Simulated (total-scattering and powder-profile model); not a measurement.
# Distances between atoms in PbS: the function G(r)

Galena (PbS) in the cubic space group Fm3̄m, with a = 5.931 Å. Total scattering of neutrons by this structure would give the G(r) below, computed and cut at Q = 40 Å⁻¹.

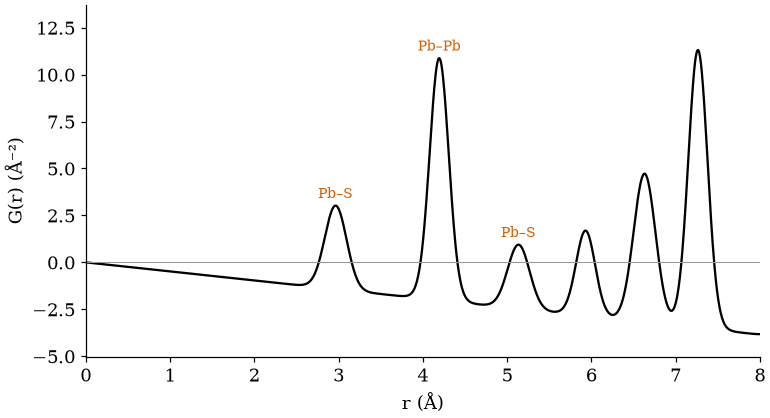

The first peak, at 2.96 Å, comes from Pb–S pairs: in the structure Pb has six S neighbours at 2.97 Å. Next come Pb–Pb pairs at 4.19 Å and S–S pairs at 4.19 Å. Below the first distance there are no pairs, so G(r) falls along −4πρ₀r, here with ρ₀ = 0.038 atoms/Å³.

```
 pair  distance (Å)  neighbours per first atom
 Pb–S          2.97                          6
Pb–Pb          4.19                         12
  S–S          4.19                         12
 Pb–S          5.14                          8
Pb–Pb          5.93                          6
  S–S          5.93                          6
```
